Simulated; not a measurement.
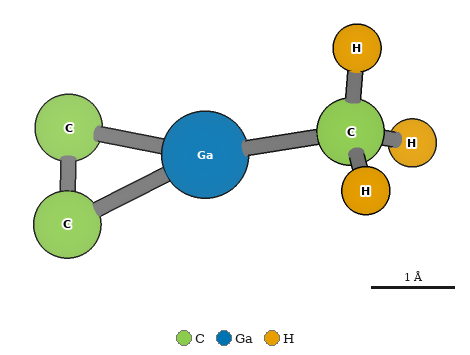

**Figure 1.** The structure as given in the input (ball-and-stick view, seen at a tilt). Sticks mark near contacts. Bond lengths as drawn: C–C 1.27 Å, C–Ga 1.92 to 1.93 Å and C–H 1.09 Å.

**Single-point calculation of C₃H₃Ga**

The run: single-point calculation of C₃H₃Ga. Method and program: RKS PBE-D4/def2-TZVPP.

The geometry comes from this level: PBE0-D4/def2-TZVP.

### Input file
```yaml
crystal:
  periodic: [false, false, false]
  atoms:
    - {symbol: C, position_ang: [0.018969, 1.057618, -0.384606]}
    - {symbol: Ga, position_ang: [0.368260, -0.675746, 0.378242]}
    - {symbol: C, position_ang: [1.004218, -2.034022, 1.586164]}
    - {symbol: C, position_ang: [0.395668, -2.583713, 0.613245]}
    - {symbol: H, position_ang: [-0.219352, 0.951370, -1.443880]}
    - {symbol: H, position_ang: [-0.823291, 1.526509, 0.125838]}
    - {symbol: H, position_ang: [0.899591, 1.692476, -0.277569]}
basis:
  gaussian: {orbitals: def2-TZVPP}
hamiltonian: {xc: pbe, dispersion: d4}
```

Run on 2 threads of Arm Neoverse V2, 95 GiB of memory available, shared host.

Command:
```bash
dft run in.yaml --threads 2 --pin off --events-out ev --progress --plain --max-ram 4352MiB
```

### What the program printed
```
Functional definition: PBE
  name "PBE"
  cite "Perdew, Burke & Ernzerhof, Phys. Rev. Lett. 77, 3865 (1996) doi:10.1103/PhysRevLett.77.3865"
  parent pbe
  parameter kappa = 0.804
  parameter beta = 0.06672455060314922
  exchange = pbe_x(kappa = kappa, mu = beta*pi^2/3)
  correlation = pbe_c(beta = beta)
1085 factors; their error is unknown
mean field evaluation 1: about -55503.9267 eV, gradient 9.4e1 eV
mean field evaluation 2: about -55418.5665 eV, gradient 1.8e2 eV
mean field evaluation 4: about -55521.9847 eV, gradient 2.1e1 eV
mean field evaluation 8: about -55523.0742 eV, gradient 4.6e-1 eV
mean field evaluation 16: about -55523.0507 eV, gradient 5.7e-5 eV
mean field -55523.05071686 eV, -2040.4344789691 hartree, gradient 5.7e-5 eV, S^2 0.000000; 0 other end points of the search recorded, 0 dependent functions left out
reference -55523.05075463 eV, -2040.4344803571 hartree; 26, 26 occupied and 157, 157 virtual orbitals, 1085 factors
Total energy: -55523.18175819 eV, -2040.4392946491 hartree
```

### Summary

| quantity | value |
| --- | --- |
| outcome | converged |
| total energy | −55523.1818 eV |
| mean-field energy | −55523.0508 eV |
| dispersion energy | −0.1310 eV |
| SCF solution under orbital rotations | stable |
| wall time | 1.9 s (CPU time 3.7 s) |
| peak memory | 0.19 GiB |
